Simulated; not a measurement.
## Run report: C$_{2}$H$_{6}$B$_{4}$, single-point calculation

System: C$_{2}$H$_{6}$B$_{4}$ (closo-1,6-C2B4), multiplicity 3.
Method: UKS PBE0-D4/def2-TZVP.

The geometry comes from this level: PBE-D4/def2-SVP.

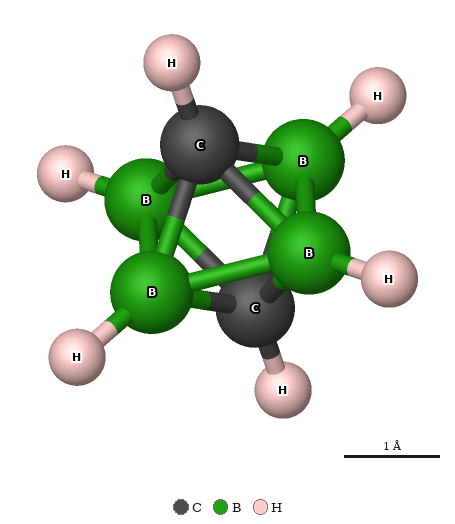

The structure as given in the input (ball-and-stick view, seen at an oblique angle).

## Input
```yaml
crystal:
  periodic: [false, false, false]
  atoms:
    - {symbol: C, position_ang: [0.292564, 0.877344, -0.574979]}
    - {symbol: B, position_ang: [-1.129910, 0.438146, 0.093613]}
    - {symbol: B, position_ang: [0.306828, 0.571424, 1.027979]}
    - {symbol: C, position_ang: [-0.292529, -0.877310, 0.575052]}
    - {symbol: B, position_ang: [-0.306871, -0.571452, -1.027985]}
    - {symbol: B, position_ang: [1.129866, -0.438209, -0.093791]}
    - {symbol: H, position_ang: [0.586786, 1.759720, -1.153342]}
    - {symbol: H, position_ang: [-2.245013, 0.870653, 0.186191]}
    - {symbol: H, position_ang: [0.609758, 1.135358, 2.042501]}
    - {symbol: H, position_ang: [-0.586789, -1.759726, 1.153334]}
    - {symbol: H, position_ang: [-0.609756, -1.135422, -2.042530]}
    - {symbol: H, position_ang: [2.245056, -0.870539, -0.186052]}
basis:
  gaussian: {orbitals: def2-TZVP}
magnetization: {spin_polarized: true, initial_magnetization: 2}
hamiltonian: {xc: pbe0, dispersion: d4}
scf: {omitted_lower_state_checks: [starts]}
output: {orbitals: {seedname: orbitals}}
```

Hardware: 4 threads of Arm Neoverse V2, 23 GiB of memory available, shared host.

Launched with:
```bash
dft run in.yaml --threads 4 --pin off --events-out ev --progress --plain --max-ram 8704MiB
```

## The program's output
```
Functional definition: PBE0
  name "PBE0"
  cite "Adamo & Barone, J. Chem. Phys. 110, 6158 (1999) doi:10.1063/1.478522"
  cite "Perdew, Burke & Ernzerhof, Phys. Rev. Lett. 77, 3865 (1996) doi:10.1103/PhysRevLett.77.3865"
  parent pbe
  parameter a = 0.25
  parameter kappa = 0.804
  parameter beta = 0.06672455060314922
  exchange = (1 - a)*pbe_x(kappa = kappa, mu = beta*pi^2/3) + a*exact_x
  correlation = pbe_c(beta = beta)
these checks for a lower state are left out or cut short: starts
1300 factors; their error is unknown
mean field evaluation 1: about -4855.1878 eV, gradient 4.9e1 eV
mean field evaluation 2: about -4836.5675 eV, gradient 7.3e1 eV
mean field evaluation 4: about -4866.8448 eV, gradient 9.6e-1 eV
mean field evaluation 8: about -4866.8380 eV, gradient 4.5e-2 eV
mean field evaluation 16: about -4866.8331 eV, gradient 1.1e-2 eV
mean field -4866.83586560 eV, -178.8529192011 hartree, gradient 5.4e-6 eV, S^2 2.010385; 0 other end points of the search recorded, 0 dependent functions left out
reference -4866.83590762 eV, -178.8529207451 hartree; 20, 18 occupied and 202, 204 virtual orbitals, 1300 factors
Total energy: -4867.07136994 eV, -178.8615738257 hartree
Checks for a lower state left out: starts
```

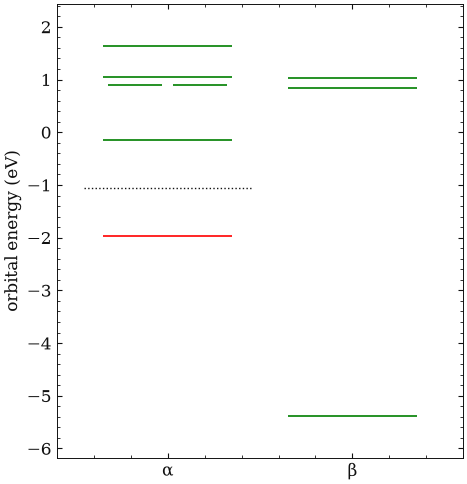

Orbital energies near the frontier for α and β spins; the dotted line parts filled from empty levels, and levels within 0.02 eV of each other stand side by side. α: highest filled −1.98 eV, lowest empty −0.15 eV, 1.83 eV apart; β: highest filled −9.56 eV, lowest empty −5.38 eV, 4.18 eV apart.

## Key numbers

```csv
quantity,value
outcome,converged
total energy,−4867.0714 eV
mean-field energy,−4866.8359 eV
dispersion energy,−0.2355 eV
⟨S²⟩,2.010
SCF solution under orbital rotations,stable
HOMO (either spin),−1.98 eV
LUMO (either spin),−5.38 eV
wall time,15 s (CPU time 58 s)
peak memory,0.94 GiB
```
